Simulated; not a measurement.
# Preparing AlBO3 (R-3c) as a host crystal, part 2 of 3

Before any defect goes in: AlBO3 (R-3c) at rest, and how it screens a charge.

Plane-wave PAW DFT, PBEsol; relaxation of the host's cell and atoms (the session's first sound run).

So far. Step 3 (Dielectric tensors of the host): The principal values of the electronic dielectric tensor are 3.06, 3.35 and 3.35. The principal values of the static dielectric tensor are 8.51, 8.63 and 8.63.

## 4. Defect free supercell relaxed from its symmetric sites

This step: plane-wave PAW DFT, PBEsol; relaxation of the defect-free supercell from its symmetric sites.

System of this step: AlBO3 (R-3c). The cell holds 80 atoms: 16 Al, 16 B and 48 O. Its edges and angles: a = 10.516 Å, b = 10.516 Å, c = 10.516 Å, α = 50.4°, β = 50.4°, γ = 50.4°.

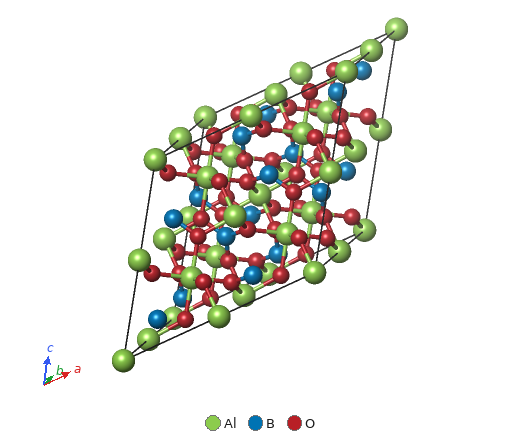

The cell of this step (aluminium green, boron blue, oxygen red). Bonds to atoms that aren't drawn are left out. Some periodic images of atoms are drawn too.

File pristine.symmetric/input.yaml:

```yaml
crystal:
  lattice:
    - [4.4753042488, 2.5838181127, 9.158265059]
    - [-4.4753042488, 2.5838181127, 9.158265059]
    - [0.0, -5.1676362255, 9.158265059]
  atoms:
    - { symbol: Al, position: [0.0, 0.0, 0.0] }
    - { symbol: Al, position: [0.25, 0.25, 0.25] }
    - { symbol: B, position: [0.125, 0.125, 0.125] }
    - { symbol: B, position: [0.375, 0.375, 0.375] }
    - { symbol: O, position: [0.125, 0.4706316312, 0.2793683688] }
    - { symbol: O, position: [0.4706316312, 0.2793683688, 0.125] }
    - { symbol: O, position: [0.2206316312, 0.375, 0.0293683688] }
    - { symbol: O, position: [0.375, 0.0293683688, 0.2206316312] }
    - { symbol: O, position: [0.0293683688, 0.2206316312, 0.375] }
    - { symbol: O, position: [0.2793683688, 0.125, 0.4706316312] }
    - { symbol: Al, position: [0.0, 0.0, 0.5] }
    - { symbol: Al, position: [0.25, 0.25, 0.75] }
    - { symbol: B, position: [0.125, 0.125, 0.625] }
    - { symbol: B, position: [0.375, 0.375, 0.875] }
    - { symbol: O, position: [0.125, 0.4706316312, 0.7793683687] }
    - { symbol: O, position: [0.4706316312, 0.2793683688, 0.625] }
    - { symbol: O, position: [0.2206316312, 0.375, 0.5293683688] }
    - { symbol: O, position: [0.375, 0.0293683688, 0.7206316312] }
    - { symbol: O, position: [0.0293683688, 0.2206316312, 0.875] }
    - { symbol: O, position: [0.2793683688, 0.125, 0.9706316312] }
    - { symbol: Al, position: [0.0, 0.5, 0.0] }
    - { symbol: Al, position: [0.25, 0.75, 0.25] }
    - { symbol: B, position: [0.125, 0.625, 0.125] }
    - { symbol: B, position: [0.375, 0.875, 0.375] }
    - { symbol: O, position: [0.125, 0.9706316312, 0.2793683688] }
    - { symbol: O, position: [0.4706316312, 0.7793683687, 0.125] }
    - { symbol: O, position: [0.2206316312, 0.875, 0.0293683688] }
    - { symbol: O, position: [0.375, 0.5293683688, 0.2206316312] }
    - { symbol: O, position: [0.0293683688, 0.7206316312, 0.375] }
    - { symbol: O, position: [0.2793683688, 0.625, 0.4706316312] }
    - { symbol: Al, position: [0.0, 0.5, 0.5] }
    - { symbol: Al, position: [0.25, 0.75, 0.75] }
    - { symbol: B, position: [0.125, 0.625, 0.625] }
    - { symbol: B, position: [0.375, 0.875, 0.875] }
    - { symbol: O, position: [0.125, 0.9706316312, 0.7793683687] }
    - { symbol: O, position: [0.4706316312, 0.7793683687, 0.625] }
    - { symbol: O, position: [0.2206316312, 0.875, 0.5293683688] }
    - { symbol: O, position: [0.375, 0.5293683688, 0.7206316312] }
    - { symbol: O, position: [0.0293683688, 0.7206316312, 0.875] }
    - { symbol: O, position: [0.2793683688, 0.625, 0.9706316312] }
    - { symbol: Al, position: [0.5, 0.0, 0.0] }
    - { symbol: Al, position: [0.75, 0.25, 0.25] }
    - { symbol: B, position: [0.625, 0.125, 0.125] }
    - { symbol: B, position: [0.875, 0.375, 0.375] }
    - { symbol: O, position: [0.625, 0.4706316312, 0.2793683688] }
    - { symbol: O, position: [0.9706316312, 0.2793683688, 0.125] }
    - { symbol: O, position: [0.7206316312, 0.375, 0.0293683688] }
    - { symbol: O, position: [0.875, 0.0293683688, 0.2206316312] }
    - { symbol: O, position: [0.5293683688, 0.2206316312, 0.375] }
    - { symbol: O, position: [0.7793683687, 0.125, 0.4706316312] }
    - { symbol: Al, position: [0.5, 0.0, 0.5] }
    - { symbol: Al, position: [0.75, 0.25, 0.75] }
    - { symbol: B, position: [0.625, 0.125, 0.625] }
    - { symbol: B, position: [0.875, 0.375, 0.875] }
    - { symbol: O, position: [0.625, 0.4706316312, 0.7793683687] }
    - { symbol: O, position: [0.9706316312, 0.2793683688, 0.625] }
    - { symbol: O, position: [0.7206316312, 0.375, 0.5293683688] }
    - { symbol: O, position: [0.875, 0.0293683688, 0.7206316312] }
    - { symbol: O, position: [0.5293683688, 0.2206316312, 0.875] }
    - { symbol: O, position: [0.7793683687, 0.125, 0.9706316312] }
    - { symbol: Al, position: [0.5, 0.5, 0.0] }
    - { symbol: Al, position: [0.75, 0.75, 0.25] }
    - { symbol: B, position: [0.625, 0.625, 0.125] }
    - { symbol: B, position: [0.875, 0.875, 0.375] }
    - { symbol: O, position: [0.625, 0.9706316312, 0.2793683688] }
    - { symbol: O, position: [0.9706316312, 0.7793683687, 0.125] }
    - { symbol: O, position: [0.7206316312, 0.875, 0.0293683688] }
    - { symbol: O, position: [0.875, 0.5293683688, 0.2206316312] }
    - { symbol: O, position: [0.5293683688, 0.7206316312, 0.375] }
    - { symbol: O, position: [0.7793683687, 0.625, 0.4706316312] }
    - { symbol: Al, position: [0.5, 0.5, 0.5] }
    - { symbol: Al, position: [0.75, 0.75, 0.75] }
    - { symbol: B, position: [0.625, 0.625, 0.625] }
    - { symbol: B, position: [0.875, 0.875, 0.875] }
    - { symbol: O, position: [0.625, 0.9706316312, 0.7793683687] }
    - { symbol: O, position: [0.9706316312, 0.7793683687, 0.625] }
    - { symbol: O, position: [0.7206316312, 0.875, 0.5293683688] }
    - { symbol: O, position: [0.875, 0.5293683688, 0.7206316312] }
    - { symbol: O, position: [0.5293683688, 0.7206316312, 0.875] }
    - { symbol: O, position: [0.7793683687, 0.625, 0.9706316312] }
basis:
  ecutwfc: 420
  xc_grid: 2
hamiltonian:
  xc: pbesol
kpoints:
  mp_grid: { grid: [1, 1, 1], shift: [0.25, 0.25, 0.25] }
scf:
  occupations: { method: fermi_dirac, width: 0.01 }
  max_iter: 80
output:
  forces: true
relax:
  f_tol: 0.01
  max_steps: 60
  escape_saddle: false
checkpoint:
  write: "../pristine.symmetric.run"
  compress: false
  write_wavefunctions: false
  write_every: 100000
```

The run is started by

```console
$ dft run input.yaml --threads 8 --pin off --max-ram 13189MiB --backend cpu --events-out ev --progress --plain --runs-dir out
```

Numbers of over 12 decimals in the logs are rounded to 6 here.

The log of the run:

```text
[...]
Crystal: 80 atoms, lattice volume = 635.403 Å³
Basis set: ecut = 420 eV, 12439 PW (Γ), exchange–correlation on 144×144×144 points (8 copies of the dense FFT grid, shifted against one another)
Bands: 272, of which v1, the nominal top of the filled ones, is band 192 counted from 1 (191 counted from 0)
Symmetry: 96 space group operations
[...]
k-points: 1
[...]
SCF iter   1: F=—  HF=-37855.714743 eV  |F-HF|=—  |Δ(HF+E_count)|=         —  Δρ=1.41e-2  dr2=9.10e-1  ethr=1.77e-3  ⟨swp⟩=6.0  Hψ=1176  notcnv=0  defer=42
[...]
SCF iter   6: F=-37855.431671 eV  HF=-37855.431671 eV  |F-HF|=2.91e-9  |Δ(HF+E_count)|=   8.03e-7  Δρ=2.29e-6  dr2=3.15e-8  ethr=3.45e-10  ⟨swp⟩=2.0  Hψ=791  notcnv=0
SCF 1 converged in 6 iterations: F = -37855.431671 eV  dr2 = 3.15e-8
[...]
relax step   1: F+E_penalty+E_count = -37855.43167053 eV  Δ(F+E_penalty+E_count) = +0.000e0 eV  max|allowed force component| = 2.600e-2 eV/Å  Δτ_max = 0.0000 Å  (6 SCF iters, dr2 threshold 2.50e-6 eV, accepted)
[...]
relax step   2: F+E_penalty+E_count = -37855.43193860 eV  Δ(F+E_penalty+E_count) = -2.681e-4 eV  max|allowed force component| = 1.122e-2 eV/Å  Δτ_max = 0.0003 Å  (3 SCF iters, accepted)
SCF iter   1: F=—  HF=-37855.432464 eV  |F-HF|=—  |Δ(HF+E_count)|=         —  Δρ=7.19e-5  dr2=3.63e-5  ethr=9.34e-8  ⟨swp⟩=2.0  Hψ=458  notcnv=0  defer=71
[...]
SCF iter   3: F=-37855.432000 eV  HF=-37855.432000 eV  |F-HF|=1.37e-8  |Δ(HF+E_count)|=   2.43e-6  Δρ=3.97e-6  dr2=4.37e-8  ethr=2.60e-11  ⟨swp⟩=3.0  Hψ=982  notcnv=0
SCF 3 converged in 3 iterations: F = -37855.432000 eV  dr2 = 4.37e-8
relax step   3: F+E_penalty+E_count = -37855.43200008 eV  Δ(F+E_penalty+E_count) = -6.148e-5 eV  max|allowed force component| = 2.451e-5 eV/Å  Δτ_max = 0.0002 Å  (3 SCF iters, accepted)
SCF converged after 3 iterations
Free energy (F): -37855.432000 eV
[...]
Internal energy: -37855.432000 eV  (E = F + TS)
E sigma→0 (E₀):  -37855.432000 eV
Fermi energy:    10.112289 eV
[...]
--- Forces (eV/Å), atoms counted from 1 ---
  atom   1  Al    -0.00000000    -0.00000000    -0.00000000
  atom   2  Al    -0.00000000    -0.00000000     0.00000000
  atom   3  B     -0.00000000    -0.00000000    -0.00000000
  atom   4  B      0.00000000     0.00000000     0.00000000
  atom   5  O      0.00001226    -0.00002123    -0.00000000
  atom   6  O     -0.00002451     0.00000000     0.00000000
  atom   7  O     -0.00001226    -0.00002123    -0.00000000
  atom   8  O     -0.00001226     0.00002123     0.00000000
  atom   9  O      0.00002451    -0.00000000    -0.00000000
  atom  10  O      0.00001226     0.00002123     0.00000000
  atom  11  Al     0.00000000    -0.00000000     0.00000000
  atom  12  Al     0.00000000     0.00000000     0.00000000
  atom  13  B     -0.00000000    -0.00000000    -0.00000000
  atom  14  B      0.00000000     0.00000000     0.00000000
  atom  15  O      0.00001226    -0.00002123    -0.00000000
  atom  16  O     -0.00002451     0.00000000     0.00000000
  atom  17  O     -0.00001226    -0.00002123    -0.00000000
  atom  18  O     -0.00001226     0.00002123     0.00000000
  atom  19  O      0.00002451    -0.00000000    -0.00000000
  atom  20  O      0.00001226     0.00002123     0.00000000
  atom  21  Al     0.00000000    -0.00000000    -0.00000000
  atom  22  Al     0.00000000    -0.00000000    -0.00000000
  atom  23  B      0.00000000    -0.00000000    -0.00000000
  atom  24  B      0.00000000     0.00000000     0.00000000
  atom  25  O      0.00001226    -0.00002123    -0.00000000
  atom  26  O     -0.00002451     0.00000000     0.00000000
  atom  27  O     -0.00001226    -0.00002123    -0.00000000
  atom  28  O     -0.00001226     0.00002123     0.00000000
  atom  29  O      0.00002451    -0.00000000    -0.00000000
  atom  30  O      0.00001226     0.00002123     0.00000000
  atom  31  Al     0.00000000     0.00000000     0.00000000
  atom  32  Al    -0.00000000     0.00000000    -0.00000000
  atom  33  B      0.00000000    -0.00000000    -0.00000000
  atom  34  B      0.00000000     0.00000000     0.00000000
  atom  35  O      0.00001226    -0.00002123    -0.00000000
  atom  36  O     -0.00002451     0.00000000     0.00000000
  atom  37  O     -0.00001226    -0.00002123    -0.00000000
  atom  38  O     -0.00001226     0.00002123     0.00000000
  atom  39  O      0.00002451    -0.00000000    -0.00000000
  atom  40  O      0.00001226     0.00002123     0.00000000
[...]
atom  69  O      0.00002451    -0.00000000    -0.00000000
  atom  70  O      0.00001226     0.00002123     0.00000000
  atom  71  Al     0.00000000    -0.00000000     0.00000000
  atom  72  Al    -0.00000000     0.00000000    -0.00000000
  atom  73  B     -0.00000000    -0.00000000    -0.00000000
  atom  74  B      0.00000000     0.00000000     0.00000000
  atom  75  O      0.00001226    -0.00002123    -0.00000000
  atom  76  O     -0.00002451     0.00000000     0.00000000
  atom  77  O     -0.00001226    -0.00002123    -0.00000000
  atom  78  O     -0.00001226     0.00002123     0.00000000
  atom  79  O      0.00002451    -0.00000000    -0.00000000
  atom  80  O      0.00001226     0.00002123     0.00000000
  max |Σ_I F_I| component: 6.78e-21 eV/Å
--- Relaxed structure (3 steps of the walk, 3 accepted, 0 SCFs on fresh bases) ---
  F+E_penalty+E_count = -37855.43200008 eV   max|allowed force component| = 2.451e-5 eV/Å
  atoms:
    - { symbol: Al, position: [4.543875123562781e-19, 4.55031024363634e-19, 4.566762015811699e-19] }
    - { symbol: Al, position: [0.250000, 0.250000, 0.250000] }
    - { symbol: B, position: [0.125000, 0.125000, 0.125000] }
    - { symbol: B, position: [0.375000, 0.375000, 0.375000] }
    - { symbol: O, position: [0.125000, 0.470573, 0.279427] }
    - { symbol: O, position: [0.470573, 0.279427, 0.125000] }
    - { symbol: O, position: [0.220573, 0.375000, 0.029427] }
    - { symbol: O, position: [0.375000, 0.029427, 0.220573] }
    - { symbol: O, position: [0.029427, 0.220573, 0.375] }
    - { symbol: O, position: [0.279427, 0.125000, 0.470573] }
    - { symbol: Al, position: [0.0, 0.0, 0.500000] }
    - { symbol: Al, position: [0.250000, 0.250000, 0.75] }
    - { symbol: B, position: [0.125000, 0.125000, 0.625000] }
    - { symbol: B, position: [0.375, 0.375, 0.875] }
    - { symbol: O, position: [0.125000, 0.470573, 0.779427] }
    - { symbol: O, position: [0.470573, 0.279427, 0.625000] }
    - { symbol: O, position: [0.220573, 0.375, 0.529427] }
    - { symbol: O, position: [0.375000, 0.029427, 0.720573] }
    - { symbol: O, position: [0.029427, 0.220573, 0.875000] }
    - { symbol: O, position: [0.279427, 0.125, 0.970573] }
    - { symbol: Al, position: [-5.551115123125783e-17, 0.500000, 0.0] }
    - { symbol: Al, position: [0.250000, 0.750000, 0.250000] }
    - { symbol: B, position: [0.125, 0.625, 0.125] }
    - { symbol: B, position: [0.375000, 0.875, 0.375] }
    - { symbol: O, position: [0.125000, 0.970573, 0.279427] }
    - { symbol: O, position: [0.470573, 0.779427, 0.125000] }
    - { symbol: O, position: [0.220573, 0.875, 0.029427] }
    - { symbol: O, position: [0.375000, 0.529427, 0.220573] }
    - { symbol: O, position: [0.029427, 0.720573, 0.375000] }
    - { symbol: O, position: [0.279427, 0.625000, 0.470573] }
    - { symbol: Al, position: [0.0, 0.5, 0.500000] }
    - { symbol: Al, position: [0.250000, 0.75, 0.75] }
    - { symbol: B, position: [0.125000, 0.625, 0.625000] }
    - { symbol: B, position: [0.375000, 0.875000, 0.875000] }
    - { symbol: O, position: [0.125000, 0.970573, 0.779427] }
    - { symbol: O, position: [0.470573, 0.779427, 0.625000] }
    - { symbol: O, position: [0.220573, 0.875, 0.529427] }
    - { symbol: O, position: [0.375000, 0.529427, 0.720573] }
    - { symbol: O, position: [0.029427, 0.720573, 0.875] }
    - { symbol: O, position: [0.279427, 0.625000, 0.970573] }
    - { symbol: Al, position: [0.500000, -5.551115123125783e-17, 0.0] }
    - { symbol: Al, position: [0.750000, 0.250000, 0.250000] }
    - { symbol: B, position: [0.625, 0.125, 0.125] }
    - { symbol: B, position: [0.875, 0.375000, 0.375] }
    - { symbol: O, position: [0.625, 0.470573, 0.279427] }
    - { symbol: O, position: [0.970573, 0.279427, 0.125000] }
    - { symbol: O, position: [0.720573, 0.375, 0.029427] }
    - { symbol: O, position: [0.875000, 0.029427, 0.220573] }
    - { symbol: O, position: [0.529427, 0.220573, 0.375] }
    - { symbol: O, position: [0.779427, 0.125000, 0.470573] }
    - { symbol: Al, position: [0.5, 0.0, 0.500000] }
    - { symbol: Al, position: [0.75, 0.250000, 0.75] }
    - { symbol: B, position: [0.625, 0.125000, 0.625000] }
    - { symbol: B, position: [0.875000, 0.375000, 0.875000] }
    - { symbol: O, position: [0.625000, 0.470573, 0.779427] }
    - { symbol: O, position: [0.970573, 0.279427, 0.625000] }
    - { symbol: O, position: [0.720573, 0.375, 0.529427] }
    - { symbol: O, position: [0.875000, 0.029427, 0.720573] }
    - { symbol: O, position: [0.529427, 0.220573, 0.875] }
    - { symbol: O, position: [0.779427, 0.125000, 0.970573] }
    - { symbol: Al, position: [0.500000, 0.500000, 0.0] }
    - { symbol: Al, position: [0.75, 0.75, 0.250000] }
    - { symbol: B, position: [0.625, 0.625, 0.125000] }
    - { symbol: B, position: [0.875000, 0.875000, 0.375000] }
    - { symbol: O, position: [0.625000, 0.970573, 0.279427] }
    - { symbol: O, position: [0.970573, 0.779427, 0.125000] }
    - { symbol: O, position: [0.720573, 0.875, 0.029427] }
    - { symbol: O, position: [0.875000, 0.529427, 0.220573] }
    - { symbol: O, position: [0.529427, 0.720573, 0.375] }
    - { symbol: O, position: [0.779427, 0.625, 0.470573] }
    - { symbol: Al, position: [0.500000, 0.500000, 0.500000] }
    - { symbol: Al, position: [0.750000, 0.750000, 0.750000] }
    - { symbol: B, position: [0.625000, 0.625000, 0.625000] }
    - { symbol: B, position: [0.875000, 0.875000, 0.875000] }
    - { symbol: O, position: [0.625000, 0.970573, 0.779427] }
    - { symbol: O, position: [0.970573, 0.779427, 0.625000] }
    - { symbol: O, position: [0.720573, 0.875000, 0.529427] }
    - { symbol: O, position: [0.875000, 0.529427, 0.720573] }
    - { symbol: O, position: [0.529427, 0.720573, 0.875000] }
    - { symbol: O, position: [0.779427, 0.625, 0.970573] }
```

Elapsed: 14 s, on 8 threads of Arm Neoverse N1, shared host; peak memory 1.4 GiB.

Hardly anything moved in the relaxation; the energy changed by under 0.2 meV an atom.

(Continued in part 3 of 3.)

[Logs are printed without paths, hosts, clocks, repeated set-up lines and the standing remarks that a program may print on its own settings, such as how far it seeks lower states.]

[Hosts, paths, dates, database ids (printed as entryN), source tags and the programs' standing remarks are cut or masked in the printed files.]

[Runs of the host that timed out are not shown.]

[For some hosts the program warned that the k-mesh of the response run may be too coarse for force constants and the static dielectric constant; such warnings are not always shown.]
